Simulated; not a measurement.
InN₂H₄Cl: geometry relaxation (part 1 of 2)

System: InN₂H₄Cl.
Method: RKS PBE0-D4/def2-TZVP.

The geometry is a transition state displaced along its imaginary mode. The reaction was set up to form N2–H4 and to break In1–N2 and N3–H4 (atoms counted from 1 in the order of the input); sticks are drawn by distance alone. Figures and captions count atoms from 1; the log counts them from 0 in places.

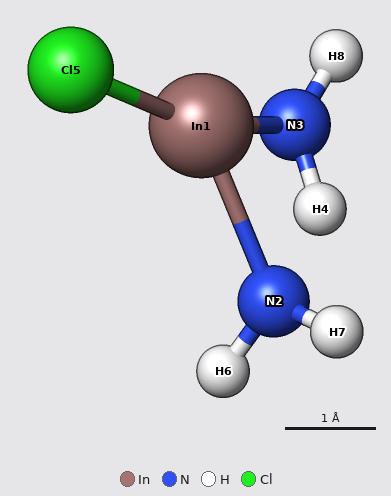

*The structure as given in the input (ball-and-stick view, seen at a tilt; atoms are numbered from 1 in the order of the input). Sticks mark near contacts.*

Input file:
```yaml
crystal:
  periodic: [false, false, false]
  atoms:
    - {symbol: In, position_ang: [-1.076172, 0.372282, 0.026418]}
    - {symbol: N, position_ang: [0.953876, 0.303149, -0.641250]}
    - {symbol: N, position_ang: [-0.143032, -0.932232, 1.154822]}
    - {symbol: H, position_ang: [0.643956, -0.786593, 0.523303]}
    - {symbol: Cl, position_ang: [-2.663165, 1.819839, -0.751496]}
    - {symbol: H, position_ang: [1.614909, 1.036420, -0.430701]}
    - {symbol: H, position_ang: [1.174599, -0.076339, -1.550490]}
    - {symbol: H, position_ang: [-0.504971, -1.736325, 1.669394]}
basis:
  gaussian: {orbitals: def2-TZVP}
hamiltonian: {xc: pbe0, dispersion: d4}
relax: {f_tol: 0.005, max_steps: 200}
```

Run on 4 threads of Arm Neoverse V1, 23 GiB of memory available, shared host.

Command:
```bash
dft run in.yaml --threads 4 --pin off --events-out ev --progress --plain --max-ram 9574MiB
```

The program's output:
```
Functional definition: PBE0
  name "PBE0"
  cite "Adamo & Barone, J. Chem. Phys. 110, 6158 (1999) doi:10.1063/1.478522"
  cite "Perdew, Burke & Ernzerhof, Phys. Rev. Lett. 77, 3865 (1996) doi:10.1103/PhysRevLett.77.3865"
  parent pbe
  parameter a = 0.25
  parameter kappa = 0.804
  parameter beta = 0.06672455060314922
  exchange = (1 - a)*pbe_x(kappa = kappa, mu = beta*pi^2/3) + a*exact_x
  correlation = pbe_c(beta = beta)
1235 factors; their error is unknown
mean field evaluation 1: about -20719.9657 eV, gradient 9.0e1 eV
mean field evaluation 2: about -20621.0057 eV, gradient 1.9e2 eV
mean field evaluation 4: about -20735.3587 eV, gradient 1.8e1 eV
mean field evaluation 8: about -20735.9960 eV, gradient 1.4e-1 eV
mean field evaluation 16: about -20736.0802 eV, gradient 4.2e-3 eV
mean field -20736.08018466 eV, -762.0368913662 hartree, gradient 4.9e-5 eV, S^2 0.000000; 0 other end points of the search recorded, 0 dependent functions left out
the calculation of the forces begins
reference -20736.08022890 eV, -762.0368929920 hartree; 28, 28 occupied and 145, 145 virtual orbitals, 1235 factors
relax step   1: F+E_penalty+E_count = -20736.21412644 eV  Δ(F+E_penalty+E_count) = +0.000e0 eV  max|allowed force component| = 2.477e0 eV/Å  Δτ_max = 0.0000 Å  (31 SCF iters, accepted)
these checks for a lower state are left out or cut short: starts, cluster_reference, orbital_swaps, neighbouring_geometries, increment
1235 factors; their error is unknown
mean field -20736.54920382 eV, -762.0541275025 hartree, gradient 2.1e-5 eV, S^2 0.000000; 0 other end points of the search recorded, 0 dependent functions left out
[... from here on the field's lines of each further geometry are left out, up to the last ...]
relax step   2: F+E_penalty+E_count = -20736.68151577 eV  Δ(F+E_penalty+E_count) = -4.674e-1 eV  max|allowed force component| = 1.423e0 eV/Å  Δτ_max = 0.1916 Å  (39 SCF iters, accepted)
relax step   3: F+E_penalty+E_count = -20737.04594533 eV  Δ(F+E_penalty+E_count) = -3.644e-1 eV  max|allowed force component| = 9.393e-1 eV/Å  Δτ_max = 0.2000 Å  (32 SCF iters, accepted)
relax step   4: F+E_penalty+E_count = -20737.27283965 eV  Δ(F+E_penalty+E_count) = -2.269e-1 eV  max|allowed force component| = 4.962e-1 eV/Å  Δτ_max = 0.1945 Å  (31 SCF iters, accepted)
relax step   5: F+E_penalty+E_count = -20737.45595601 eV  Δ(F+E_penalty+E_count) = -1.831e-1 eV  max|allowed force component| = 4.777e-1 eV/Å  Δτ_max = 0.2000 Å  (31 SCF iters, accepted)
relax step   6: F+E_penalty+E_count = -20737.56311836 eV  Δ(F+E_penalty+E_count) = -1.072e-1 eV  max|allowed force component| = 8.708e-1 eV/Å  Δτ_max = 0.1949 Å  (30 SCF iters, accepted)
relax step   7: F+E_penalty+E_count = -20737.64822254 eV  Δ(F+E_penalty+E_count) = -8.510e-2 eV  max|allowed force component| = 6.150e-1 eV/Å  Δτ_max = 0.1795 Å  (31 SCF iters, accepted)
relax step   8: F+E_penalty+E_count = -20737.68856370 eV  Δ(F+E_penalty+E_count) = -4.034e-2 eV  max|allowed force component| = 4.789e-1 eV/Å  Δτ_max = 0.2000 Å  (30 SCF iters, accepted)
relax step   9: F+E_penalty+E_count = -20737.72373982 eV  Δ(F+E_penalty+E_count) = -3.518e-2 eV  max|allowed force component| = 4.209e-1 eV/Å  Δτ_max = 0.1401 Å  (31 SCF iters, accepted)
relax step  10: F+E_penalty+E_count = -20737.73004375 eV  Δ(F+E_penalty+E_count) = -6.304e-3 eV  max|allowed force component| = 2.913e-1 eV/Å  Δτ_max = 0.1084 Å  (31 SCF iters, accepted)
relax step  11: F+E_penalty+E_count = -20737.74451675 eV  Δ(F+E_penalty+E_count) = -1.447e-2 eV  max|allowed force component| = 9.095e-2 eV/Å  Δτ_max = 0.2000 Å  (36 SCF iters, accepted)
relax step  12: F+E_penalty+E_count = -20737.77136168 eV  Δ(F+E_penalty+E_count) = -2.684e-2 eV  max|allowed force component| = 3.558e-1 eV/Å  Δτ_max = 0.2000 Å  (37 SCF iters, accepted)
relax step  13: F+E_penalty+E_count = -20737.80775043 eV  Δ(F+E_penalty+E_count) = -3.639e-2 eV  max|allowed force component| = 4.339e-1 eV/Å  Δτ_max = 0.1993 Å  (31 SCF iters, accepted)
relax step  14: F+E_penalty+E_count = -20737.82580567 eV  Δ(F+E_penalty+E_count) = -1.806e-2 eV  max|allowed force component| = 2.908e-1 eV/Å  Δτ_max = 0.0729 Å  (31 SCF iters, accepted)
relax step  15: F+E_penalty+E_count = -20737.85846872 eV  Δ(F+E_penalty+E_count) = -3.266e-2 eV  max|allowed force component| = 2.079e-1 eV/Å  Δτ_max = 0.1988 Å  (30 SCF iters, accepted)
relax step  16: F+E_penalty+E_count = -20737.86564447 eV  Δ(F+E_penalty+E_count) = -7.176e-3 eV  max|allowed force component| = 1.382e-1 eV/Å  Δτ_max = 0.1996 Å  (31 SCF iters, accepted)
relax step  17: F+E_penalty+E_count = -20737.87470647 eV  Δ(F+E_penalty+E_count) = -9.062e-3 eV  max|allowed force component| = 4.919e-2 eV/Å  Δτ_max = 0.1388 Å  (30 SCF iters, accepted)
relax step  18: F+E_penalty+E_count = -20737.87670919 eV  Δ(F+E_penalty+E_count) = -2.003e-3 eV  max|allowed force component| = 3.777e-2 eV/Å  Δτ_max = 0.0826 Å  (31 SCF iters, accepted)
relax step  19: F+E_penalty+E_count = -20737.87722768 eV  Δ(F+E_penalty+E_count) = -5.185e-4 eV  max|allowed force component| = 9.169e-3 eV/Å  Δτ_max = 0.0134 Å  (33 SCF iters, accepted)
the calculation of the forces begins
reference -20737.74409367 eV, -762.0980388947 hartree; 28, 28 occupied and 145, 145 virtual orbitals, 1235 factors
relax step  20: F+E_penalty+E_count = -20737.87724240 eV  Δ(F+E_penalty+E_count) = -1.472e-5 eV  max|allowed force component| = 4.681e-3 eV/Å  Δτ_max = 0.0027 Å  (34 SCF iters, accepted)
1235 factors; their error is unknown
mean field evaluation 160: about -20737.7441 eV, gradient 1.2e-4 eV
```

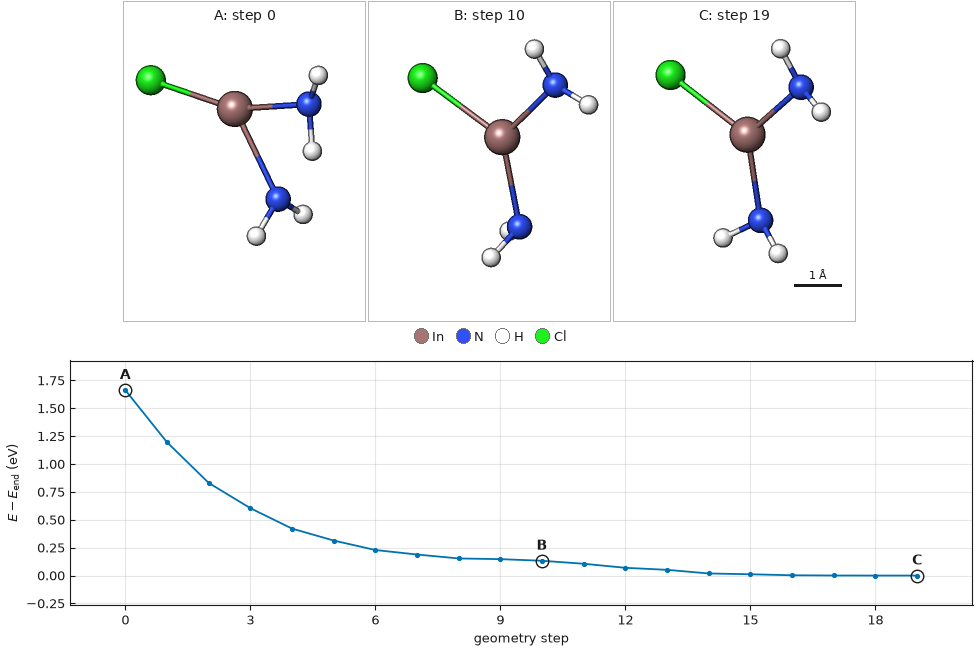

*Frames of the relaxation (ball-and-stick view, seen at a tilt) above the curves, on which the letters mark them (the first geometry is step 0 here and step 1 in the log).*

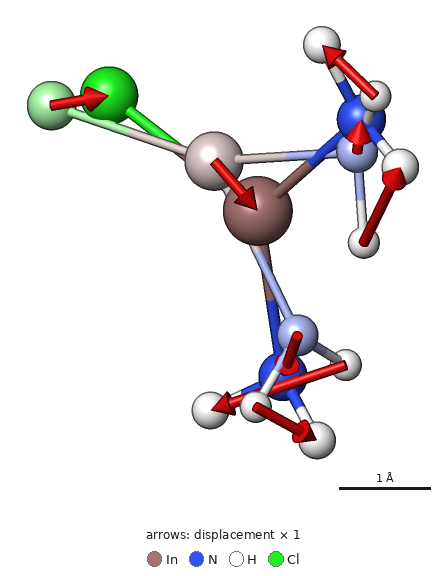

*Start (faint) and end (solid) with the displacements as red arrows, at true length (ball-and-stick view, seen at a tilt). The two geometries are laid on each other by the best rigid fit.*

The atom that moves furthest after the best rigid fit is H6 (1.62 Å). Largest moves by element: H 1.62 Å, N 0.83 Å, In 0.74 Å, Cl 0.71 Å. Among the contacts that change: In1–N2 2.138 → 2.008 Å, In1–Cl5 2.285 → 2.336 Å, In1–N3 1.961 → 2.008 Å, N3–H4 1.019 → 1.010 Å. Among the angles that change: N2–In1–N3 72.9° → 129.2°, N3–In1–Cl5 161.4° → 114.8°, In1–N3–H4 85.2° → 117.0°. After 19 geometry steps the energy has fallen by 1.663 eV. The largest force component goes from 2.5 to 0.0047 eV/Å. (Atoms are counted from 1 in the order of the input.)

```
mean field -20737.74405079 eV, -762.0980373188 hartree, gradient 7.3e-6 eV, S^2 0.000000; 1 other end points of the search recorded, 0 dependent functions left out
the calculation of the forces begins
reference -20737.74409367 eV, -762.0980388947 hartree; 28, 28 occupied and 145, 145 virtual orbitals, 1235 factors
Total energy: -20737.87728528 eV, -762.1029335961 hartree
Atom 0 at    -0.338945     0.263152     0.012647 Å, force    -0.004681     0.003084    -0.000184 eV/Å
Atom 1 at     1.203828     0.961346    -1.067298 Å, force     0.001759    -0.000726    -0.001967 eV/Å
Atom 2 at    -0.360077    -1.173375     1.416162 Å, force     0.000501    -0.002447     0.000190 eV/Å
Atom 3 at     0.224060    -1.981417     1.254407 Å, force    -0.000498     0.001210     0.000639 eV/Å
Atom 4 at    -2.270303     1.574265    -0.076019 Å, force     0.004502    -0.002860     0.000231 eV/Å
Atom 5 at     0.939423     1.551959    -1.843426 Å, force    -0.000667     0.000037     0.000616 eV/Å
Atom 6 at     1.885516     0.286188    -1.383180 Å, force    -0.000752     0.001061     0.000815 eV/Å
Atom 7 at    -1.283501    -1.481917     1.686707 Å, force    -0.000165     0.000641    -0.000341 eV/Å
Dipole moment:     0.376414    -0.598731    -0.277844 e Å
```

Trajectory as extended XYZ (Å, eV, eV/Å), 20 frames, from step=1 to step=20:
```
8
Properties=species:S:1:pos:R:3:forces:R:3 step=1 energy=-20736.21413
In   -1.0762    0.3723    0.0264    0.5743   0.3904  -0.5297
N     0.9539    0.3031   -0.6412    0.1560   0.6495  -0.8016
N    -0.1430   -0.9322    1.1548   -2.4766  -0.7131   2.1423
H     0.6440   -0.7866    0.5233    1.3305  -1.1055   0.0080
Cl   -2.6632    1.8198   -0.7515   -0.1496  -0.0322   0.0846
H     1.6149    1.0364   -0.4307   -0.0409   0.2257  -0.2086
H     1.1746   -0.0763   -1.5505   -0.0176   0.2280  -0.2042
H    -0.5050   -1.7363    1.6694    0.6237   0.3573  -0.4907
8
Properties=species:S:1:pos:R:3:forces:R:3 step=2 energy=-20736.68152
In   -0.9654    0.3742   -0.0023    0.4555  -0.0266  -0.1804
N     1.0368    0.3016   -0.6769    0.3598   0.9324  -0.7739
N    -0.2209   -0.9884    1.2443   -0.2036   0.8845  -0.3059
H     0.6689   -0.8991    0.6763   -0.5388  -1.4235   1.2080
Cl   -2.6207    1.7830   -0.7318   -0.1388  -0.0063   0.0667
H     1.5840    1.1671   -0.5639   -0.3799  -0.4856  -0.1183
H     1.1546    0.0399   -1.6616   -0.1016   0.1584   0.4144
H    -0.6373   -1.7780    1.7158    0.5474  -0.0334  -0.3106
8
Properties=species:S:1:pos:R:3:forces:R:3 step=3 energy=-20737.04595
In   -0.9016    0.3731   -0.0537    0.2822   0.0690  -0.1052
N     1.0637    0.3554   -0.7259    0.4020   0.5392  -0.6496
N    -0.2761   -0.9962    1.2418    0.0812   0.3969  -0.2267
H     0.6426   -1.0729    0.7719   -0.5095  -0.7823   0.9393
Cl   -2.6325    1.7502   -0.6923   -0.0711  -0.0664   0.0808
H     1.5965    1.2211   -0.6169   -0.2812  -0.1965   0.0236
H     1.1850    0.1129   -1.7093   -0.1369   0.0490   0.1805
H    -0.6777   -1.7435    1.7844    0.2331  -0.0088  -0.2427
8
Properties=species:S:1:pos:R:3:forces:R:3 step=4 energy=-20737.27284
In   -0.8276    0.3889   -0.0834   -0.0033  -0.0851   0.0185
N     1.0959    0.3943   -0.7866    0.2966   0.2249  -0.3136
N    -0.3211   -0.9963    1.2523    0.4841   0.0384  -0.1139
H     0.6321   -1.1890    0.9277   -0.4962  -0.2204   0.4265
Cl   -2.6364    1.7148   -0.6545    0.0415  -0.1222   0.1017
H     1.5962    1.2664   -0.6687   -0.0113   0.1296  -0.0045
H     1.1908    0.1644   -1.7682   -0.0641   0.0165  -0.0986
H    -0.7300   -1.7434    1.7815   -0.2473   0.0183  -0.0161
```

The PBE0-D4/def2-TZVP run behind this (8 atoms in its input) took 51 s of wall time on 4 threads of Arm Neoverse V1. The machine was shared, and the program was a development build.
